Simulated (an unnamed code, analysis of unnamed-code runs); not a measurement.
# BaSnF6 (R-3), nudged elastic band: F_i by the interstitialcy path (q = 0)

How high is the barrier when F changes place in BaSnF6 (R-3)? The case: F_i by the interstitialcy path, charge 0, in a cell of 64 host atoms with 1 F put in.

Method: plane-wave PAW DFT, PBEsol; nudged elastic band between two relaxed defect structures, in the unnamed code.

### 1. The starting structure

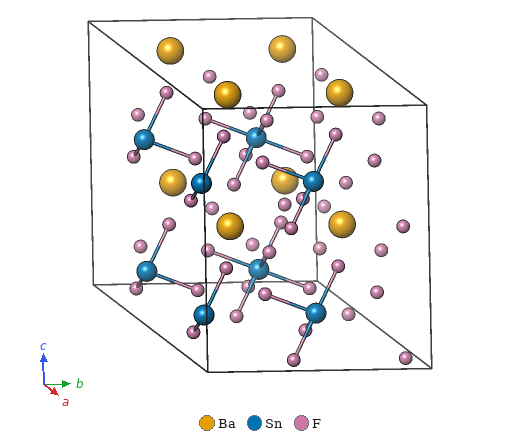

Start, viewed slightly off an axis; barium orange, tin blue, fluorine pink. Bonds to atoms that aren't drawn are left out.

The cell holds 65 atoms: 8 Ba, 8 Sn and 49 F. Cell: a = 9.874 Å, b = 9.874 Å, c = 9.874 Å, α = 97.5°, β = 97.5°, γ = 97.5°. It derives from BaSnF6 (space group R-3). Nearest the centre at fractional (0.327, 0.223, 0.058): F65 at 0.98 Å, F4 at 1.05 Å, Sn2 at 2.13 Å, F13 at 2.14 Å, F7 at 2.25 Å, F14 at 2.43 Å, F40 at 2.52 Å, F8 at 2.70 Å.

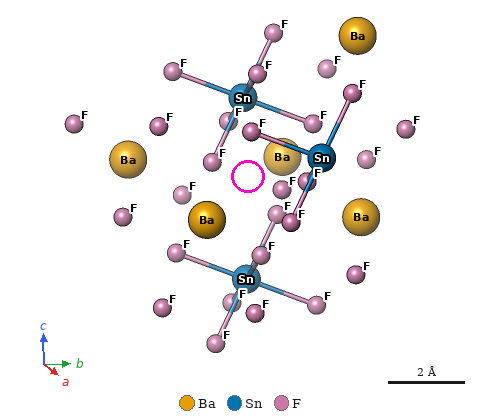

The atoms within 5 Å of the centre. A ring marks the middle of the ideal hop wherever no atom is near it.

The cell's shortest repeat is 9.9 Å.

### 2. Relaxation of the start point, charge 0

A barrier is counted from a minimum, so both ends are relaxed first. Small random displacements break the symmetry of the ideal sites, so that the defect can distort if it gains by it. The cell holds an odd number of electrons, so the run is spin-polarised with the moment held at 1 μB.

Input file q0_M1.start/input.yaml:

```yaml
crystal:
  lattice:
    - [7.42103037, 4.28453385, 4.90544117]
    - [-7.42103037, 4.28453385, 4.90544117]
    - [0.0, -8.5690678, 4.90544108]
  atoms:
    - { symbol: Ba, position: [0.0, 0.0, 0.0] }
    - { symbol: Sn, position: [0.25, 0.25, 0.25] }
    - { symbol: F, position: [0.12931009, 0.08510927, 0.28427488] }
    - { symbol: F, position: [0.28427488, 0.12931009, 0.08510927] }
    - { symbol: F, position: [0.41489073, 0.21572512, 0.37068991] }
    - { symbol: F, position: [0.21572512, 0.37068991, 0.41489073] }
    - { symbol: F, position: [0.37068991, 0.41489073, 0.21572512] }
    - { symbol: F, position: [0.08510927, 0.28427488, 0.12931009] }
    - { symbol: Ba, position: [0.0, 0.0, 0.5] }
    - { symbol: Sn, position: [0.25, 0.25, 0.75] }
    - { symbol: F, position: [0.12931009, 0.08510927, 0.78427488] }
    - { symbol: F, position: [0.28427488, 0.12931009, 0.58510927] }
    - { symbol: F, position: [0.41489073, 0.21572512, 0.87068991] }
    - { symbol: F, position: [0.21572512, 0.37068991, 0.91489073] }
    - { symbol: F, position: [0.37068991, 0.41489073, 0.71572512] }
    - { symbol: F, position: [0.08510927, 0.28427488, 0.62931009] }
    - { symbol: Ba, position: [0.0, 0.5, 0.0] }
    - { symbol: Sn, position: [0.25, 0.75, 0.25] }
    - { symbol: F, position: [0.12931009, 0.58510927, 0.28427488] }
    - { symbol: F, position: [0.28427488, 0.62931009, 0.08510927] }
    - { symbol: F, position: [0.41489073, 0.71572512, 0.37068991] }
    - { symbol: F, position: [0.21572512, 0.87068991, 0.41489073] }
    - { symbol: F, position: [0.37068991, 0.91489073, 0.21572512] }
    - { symbol: F, position: [0.08510927, 0.78427488, 0.12931009] }
    - { symbol: Ba, position: [0.0, 0.5, 0.5] }
    - { symbol: Sn, position: [0.25, 0.75, 0.75] }
    - { symbol: F, position: [0.12931009, 0.58510927, 0.78427488] }
    - { symbol: F, position: [0.28427488, 0.62931009, 0.58510927] }
    - { symbol: F, position: [0.41489073, 0.71572512, 0.87068991] }
    - { symbol: F, position: [0.21572512, 0.87068991, 0.91489073] }
    - { symbol: F, position: [0.37068991, 0.91489073, 0.71572512] }
    - { symbol: F, position: [0.08510927, 0.78427488, 0.62931009] }
    - { symbol: Ba, position: [0.5, 0.0, 0.0] }
    - { symbol: Sn, position: [0.75, 0.25, 0.25] }
    - { symbol: F, position: [0.62931009, 0.08510927, 0.28427488] }
    - { symbol: F, position: [0.78427488, 0.12931009, 0.08510927] }
    - { symbol: F, position: [0.91489073, 0.21572512, 0.37068991] }
    - { symbol: F, position: [0.71572512, 0.37068991, 0.41489073] }
    - { symbol: F, position: [0.87068991, 0.41489073, 0.21572512] }
    - { symbol: F, position: [0.58510927, 0.28427488, 0.12931009] }
    - { symbol: Ba, position: [0.5, 0.0, 0.5] }
    - { symbol: Sn, position: [0.75, 0.25, 0.75] }
    - { symbol: F, position: [0.62931009, 0.08510927, 0.78427488] }
    - { symbol: F, position: [0.78427488, 0.12931009, 0.58510927] }
    - { symbol: F, position: [0.91489073, 0.21572512, 0.87068991] }
    - { symbol: F, position: [0.71572512, 0.37068991, 0.91489073] }
    - { symbol: F, position: [0.87068991, 0.41489073, 0.71572512] }
    - { symbol: F, position: [0.58510927, 0.28427488, 0.62931009] }
    - { symbol: Ba, position: [0.5, 0.5, 0.0] }
    - { symbol: Sn, position: [0.75, 0.75, 0.25] }
    - { symbol: F, position: [0.62931009, 0.58510927, 0.28427488] }
    - { symbol: F, position: [0.78427488, 0.62931009, 0.08510927] }
    - { symbol: F, position: [0.91489073, 0.71572512, 0.37068991] }
    - { symbol: F, position: [0.71572512, 0.87068991, 0.41489073] }
    - { symbol: F, position: [0.87068991, 0.91489073, 0.21572512] }
    - { symbol: F, position: [0.58510927, 0.78427488, 0.12931009] }
    - { symbol: Ba, position: [0.5, 0.5, 0.5] }
    - { symbol: Sn, position: [0.75, 0.75, 0.75] }
    - { symbol: F, position: [0.62931009, 0.58510927, 0.78427488] }
    - { symbol: F, position: [0.78427488, 0.62931009, 0.58510927] }
    - { symbol: F, position: [0.91489073, 0.71572512, 0.87068991] }
    - { symbol: F, position: [0.71572512, 0.87068991, 0.91489073] }
    - { symbol: F, position: [0.87068991, 0.91489073, 0.71572512] }
    - { symbol: F, position: [0.58510927, 0.78427488, 0.62931009] }
    - { symbol: F, position: [0.369532, 0.310699, 0.035007] }
basis:
  ecutwfc: 420
  xc_grid: 2
hamiltonian:
  xc: pbesol
kpoints:
  mp_grid: { grid: [1, 1, 1], shift: [0.25, 0.25, 0.25] }
magnetization:
  spin_polarized: true
  initial_magnetization: 1
  spin_locking: { lock_magnetization: hard }
scf:
  occupations: { method: fixed }
  max_iter: 120
output:
  forces: true
relax:
  f_tol: 0.02
  max_steps: 70
  random_displacement: { amplitude: 0.03, seed: 917 }
```

Command:

```sh
$ dft run input.yaml --threads 32 --pin off --max-ram 84787MiB --backend cuda --events-out ev --progress --plain --runs-dir out --max-vram 78GiB
```

What it wrote:

```text
[...]
Engine: dft, aarch64-unknown-linux-gnu
[...]
Pseudopotential: Ba, paw, valence charge 10, recommended cutoff 420 eV (normal), Ba.paw
Pseudopotential: Sn, paw, valence charge 14, recommended cutoff 420 eV (normal), Sn.paw
Pseudopotential: F, paw, valence charge 7, recommended cutoff 420 eV (normal), F.paw
Functional definition: PBEsol
[...]
Crystal: 65 atoms, lattice volume = 935.830 Å³
Basis set: ecut = 420 eV, 18341 PW (Γ), exchange–correlation on 144×144×144 points (8 copies of the dense FFT grid, shifted against one another)
Bands: 333, of which v1, the nominal top of the filled ones, is band 268 counted from 1 (267 counted from 0)
[...]
k-points: 1
[...]
spin=Collinear: Resta preconditioning applied to the charge; magnetization (m = ρ↑ − ρ↓) channel mixes plain (no charge-response kernel on spin).
SCF iter   2: F=—  HF=-133791.445194 eV  |F-HF|=—  |Δ(HF+E_count)|=    2.36e1  Δρ=2.84e-2 (↑2.61e-2 ↓2.84e-2)  dr2=3.07e1  dr2_m=6.20e-1  M=1.000 μB ∫|m|=1.186 μB  β_m=0.43  ethr=3.10e-3  ⟨swp⟩=4.0  H [...]
[...]
SCF iter  11: F=-133778.219056 eV  HF=-133778.219056 eV  |F-HF|=4.94e-7  |Δ(HF+E_count)|=   6.84e-6  Δρ=1.15e-5 (↑1.15e-5 ↓1.15e-5)  dr2=3.37e-6  dr2_m=1.44e-8  M=1.000 μB ∫|m|=1.099 μB  ethr=1.87e-9  [...]
SCF 1 converged in 11 iterations: F = -133778.219056 eV  dr2 = 3.37e-6
[...]
relax step   1: F+E_penalty+E_count = -133778.21905648 eV  Δ(F+E_penalty+E_count) = +0.000e0 eV  max|allowed force component| = 2.123e0 eV/Å  Δτ_max = 0.0000 Å  (11 SCF iters, dr2 threshold 1.00e-5 eV [...]
[...]
SCF 2 converged in 7 iterations: F = -133779.682577 eV  dr2 = 2.10e-5
[...]
SCF 9 converged in 7 iterations: F = -133780.293578 eV  dr2 = 2.32e-5
[...]
SCF 13 converged in 8 iterations: F = -133780.326681 eV  dr2 = 5.42e-8
[...]
SCF converged after 8 iterations
[...]
```

Wall time 9.8 s (1 × NVIDIA GB200 with 32 threads of Arm Neoverse V2, shared host); peak memory 1.4 GiB.

The steps of the relaxation:

```
step  energy less that of the first step (eV)  largest force component (eV/Å)
   1                                   0.0000                          2.1233
   2                                  -1.4635                          0.8019
   3                                  -1.7436                          0.3182
   4                                  -1.8582                          0.2335
   5                                  -1.9171                          0.2851
   6                                  -1.9556                          0.2359
   7                                  -2.0377                          0.1826
   8                                  -2.0483                          0.6736
   9                                  -2.0745                          0.3891
  10                                  -2.1015                          0.0925
  11                                  -2.1047                          0.0679
  12                                  -2.1070                          0.0235
  13                                  -2.1076                          0.0189
```

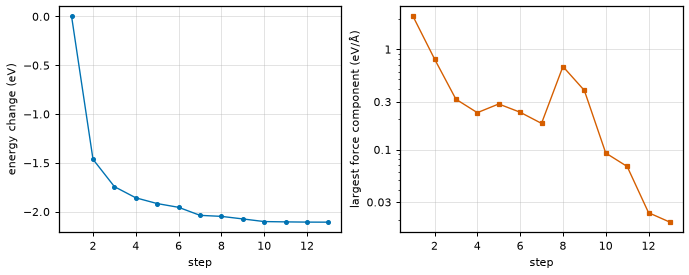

Energy and largest force along the relaxation.

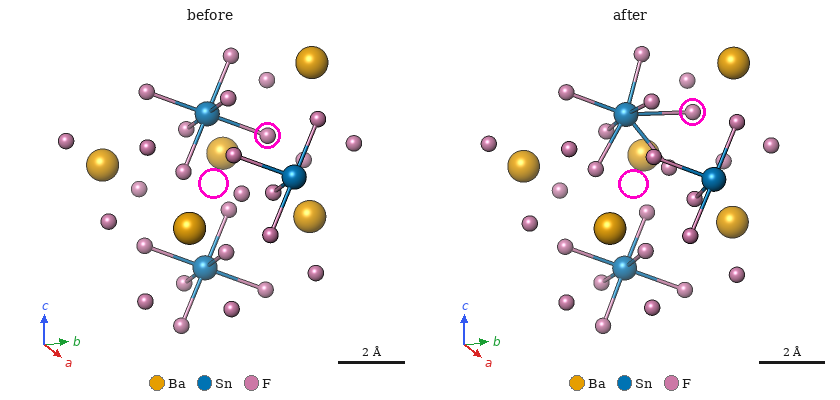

Before and after: the atoms that start within 5 Å of the centre. F7, which moves most, is ringed if it is among them. A ring with no atom in it marks the middle of the ideal hop.

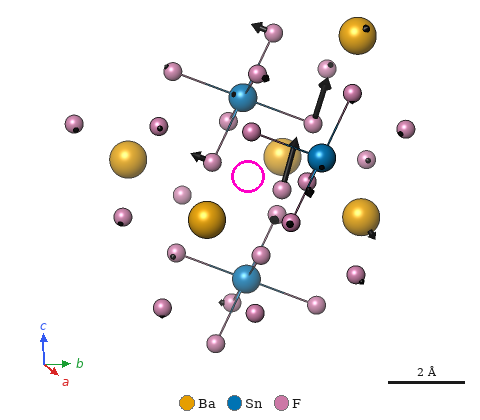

Displacements in the relaxation from the typed sites near the centre, exaggerated; the longest in the cell stands for 0.88 Å. A ring marks the middle of the ideal hop wherever no atom is near it.

The atoms that moved most (Å, from the sites as typed, ahead of the random displacement):

| atom | dx | dy | dz | length |
| --- | --- | --- | --- | --- |
| F7 | -0.638 | -0.484 | 0.360 | 0.878 |
| F65 | -0.247 | -0.595 | 0.550 | 0.847 |
| F6 | -0.004 | -0.233 | -0.204 | 0.310 |
| F4 | 0.066 | -0.226 | -0.163 | 0.286 |
| F40 | 0.128 | 0.165 | -0.012 | 0.209 |
| Ba49 | 0.021 | 0.196 | 0.016 | 0.198 |
| F14 | -0.118 | 0.065 | -0.128 | 0.186 |
| F5 | -0.082 | 0.113 | 0.041 | 0.145 |

Neighbours of F65 at the end:

| atom | distance (Å) |
| --- | --- |
| F7 | 1.944 |
| Sn2 | 2.108 |
| F4 | 2.377 |
| F40 | 2.445 |
| F14 | 2.602 |
| Ba49 | 2.614 |
| F13 | 2.693 |
| F8 | 2.796 |
| F5 | 2.815 |

Numbers from this step:

```yaml
free_energy: -133780.3267 eV
total_moment: 1 μB
integral_of_the_absolute_spin_density: 1.107 μB
spin_contamination: 0.002123
r_m_s_move_of_the_farther_half_of_the_atoms: 0.04923 Å
largest_move_from_the_ideal_geometry_of_this_structure_a_common_shift_of_the_far_atoms_taken_out: 0.9045 Å
```

The relaxation gained 2.108 eV and ended with a largest force component of 0.019 eV/Å.

### 3. Relaxation of the end point, charge 0

The end point is relaxed in the same cell and settings, so that the two energies compare. Atoms more than 3.2 Å from the middle of the hop start where the first relaxation left them, the nearer ones on or close to their ideal places, with small random displacements.

Input file q0_M1.end/input.yaml:

```yaml
crystal:
  lattice:
    - [7.42103037, 4.28453385, 4.90544117]
    - [-7.42103037, 4.28453385, 4.90544117]
    - [0.0, -8.5690678, 4.90544108]
  atoms:
    - { symbol: Ba, position: [0.00022283, -0.00340832, 0.00163329] }
    - { symbol: Sn, position: [0.25, 0.25, 0.25] }
[... 1 atom line left out ...]
    - { symbol: F, position: [0.1893, -0.035, 0.1305] }
    - { symbol: F, position: [0.41489073, 0.21572512, 0.37068991] }
[... 1 atom line left out ...]
    - { symbol: F, position: [0.37068991, 0.41489073, 0.21572512] }
    - { symbol: F, position: [0.08510927, 0.28427488, 0.12931009] }
[... 1 atom line left out ...]
    - { symbol: Sn, position: [0.25, 0.25, 0.75] }
    - { symbol: F, position: [0.12931009, 0.08510927, 0.78427488] }
[... 1 atom line left out ...]
    - { symbol: F, position: [0.41489073, 0.21572512, 0.87068991] }
    - { symbol: F, position: [0.21572512, 0.37068991, 0.91489073] }
[... 18 atom lines left out ...]
    - { symbol: Ba, position: [0.5, 0.0, 0.0] }
[... 6 atom lines left out ...]
    - { symbol: F, position: [0.58510927, 0.28427488, 0.12931009] }
[... 24 atom lines left out ...]
    - { symbol: F, position: [0.284689, 0.135119, 0.08194] }
basis:
  ecutwfc: 420
  xc_grid: 2
hamiltonian:
  xc: pbesol
kpoints:
  mp_grid: { grid: [1, 1, 1], shift: [0.25, 0.25, 0.25] }
magnetization:
  spin_polarized: true
  initial_magnetization: 1
  spin_locking: { lock_magnetization: hard }
scf:
  occupations: { method: fixed }
  max_iter: 120
output:
  forces: true
relax:
  f_tol: 0.02
  max_steps: 70
  random_displacement: { amplitude: 0.01, seed: 917 }
```

What it wrote:

```text
[... repeated set-up lines and file paths are left out, and long positions are rounded to six places ...]
[...]
Crystal: 65 atoms, lattice volume = 935.830 Å³
Basis set: ecut = 420 eV, 18341 PW (Γ), exchange–correlation on 144×144×144 points (8 copies of the dense FFT grid, shifted against one another)
Bands: 333, of which v1, the nominal top of the filled ones, is band 268 counted from 1 (267 counted from 0)
[...]
k-points: 1
[...]
SCF 1 converged in 11 iterations: F = -133778.398256 eV  dr2 = 3.08e-6
[...]
relax step   1: F+E_penalty+E_count = -133778.39825633 eV  Δ(F+E_penalty+E_count) = +0.000e0 eV  max|allowed force component| = 2.030e0 eV/Å  Δτ_max = 0.0000 Å  (11 SCF iters, dr2 threshold 1.00e-5 eV [...]
[...]
relax step   9: F+E_penalty+E_count = -133780.32391671 eV  Δ(F+E_penalty+E_count) = -4.201e-3 eV  max|allowed force component| = 5.414e-2 eV/Å  Δτ_max = 0.0251 Å  (7 SCF iters, dr2 threshold 3.71e-6 e [...]
[...]
relax step  15: F+E_penalty+E_count = -133780.32699754 eV  Δ(F+E_penalty+E_count) = -5.492e-8 eV  max|allowed force component| = 1.319e-2 eV/Å  Δτ_max = 0.0000 Å  (2 SCF iters, accepted)
[...]
SCF 17 converged in 8 iterations: F = -133780.327259 eV  dr2 = 4.25e-8
[...]
```

Run time: 9.7 s. Hardware: 1 × NVIDIA GB200 with 32 threads; peak memory 1.5 GiB; 45 s of CPU time.

Relaxation path:

```
step  energy less that of the first step (eV)  largest force component (eV/Å)
   1                                   0.0000                          2.0299
   2                                  -1.2393                          0.7713
   3                                  -1.6210                          0.3002
   4                                  -1.7846                          0.2293
   5                                  -1.8377                          0.2200
   6                                  -1.8953                          0.2917
   7                                  -1.9123                          0.1491
   8                                  -1.9215                          0.1192
   9                                  -1.9257                          0.0541
  10                                  -1.9276                          0.0176
  11                                  -1.9276                          0.0177
  12                                  -1.9282                          0.0234
  13                                  -1.9285                          0.0231
  14                                  -1.9287                          0.0132
  15                                  -1.9287                          0.0132
  16                                  -1.9289                          0.0110
  17                                  -1.9290                          0.0165
```

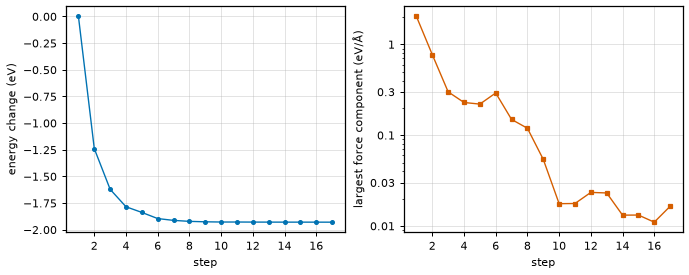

Energy and largest force along the relaxation.

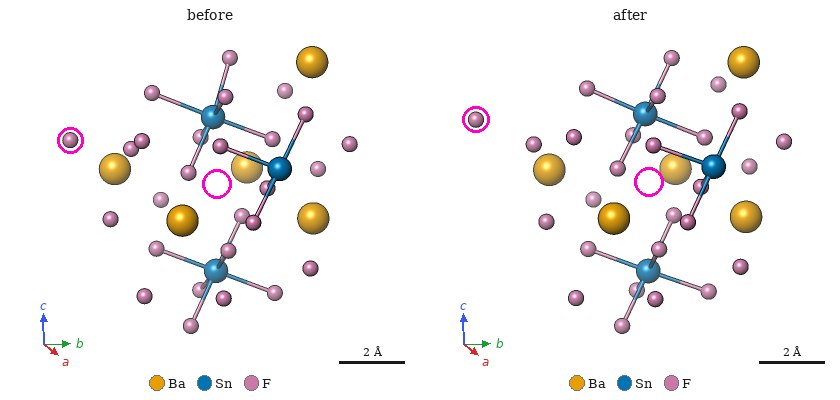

Before and after: the atoms that start within 5 Å of the centre. F24, which moves most, is ringed if it is among them. A ring with no atom in it marks the middle of the ideal hop. Bonds to atoms that aren't drawn are left out.

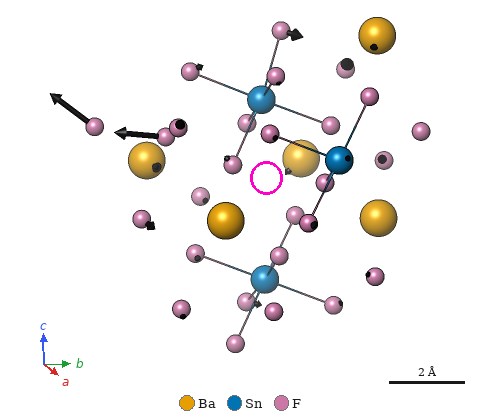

Displacements in the relaxation from the typed sites near the centre, exaggerated; the longest in the cell stands for 0.95 Å. A ring marks the middle of the ideal hop wherever no atom is near it.

The atoms that moved most (Å, from the sites as typed, ahead of the random displacement):

```csv
atom,dx,dy,dz,length
F24,0.083,-0.872,-0.375,0.953
F4,0.415,-0.512,-0.614,0.901
F19,0.303,-0.108,0.211,0.384
F6,0.085,0.227,0.274,0.366
Ba1,-0.190,0.141,-0.004,0.236
F30,-0.116,0.195,0.041,0.231
F23,0.173,-0.046,0.124,0.217
F20,-0.163,-0.019,-0.077,0.181
```

Neighbours of F65 at the end:

```csv
atom,distance (Å)
Sn2,1.985
F8,2.683
F3,2.740
F4,2.741
Ba33,2.784
F30,2.784
F13,2.814
F5,2.863
```

This step gave:

| Quantity | Value |
| --- | --- |
| free energy | -133780.3273 eV |
| total moment | 1 μB |
| integral of the absolute spin density | 1.107 μB |
| spin contamination | 0.002107 |
| r.m.s. move of the farther half of the atoms | 0.1730 Å |
| largest move from the ideal geometry of this structure, a common shift of the far atoms taken out | 0.9440 Å |

The relaxation gained 1.929 eV and ended with a largest force component of 0.017 eV/Å. The end lies within 1 meV of the start.

(Continued in part 2 of 3.)

[Logs are printed without paths, hosts, clocks, repeated set-up lines and the standing remarks that a program may print on its own settings, such as how far it seeks lower states.]

[Hosts, paths, dates, database ids (printed as entryN), source tags and the programs' standing remarks are cut or masked in the printed files.]
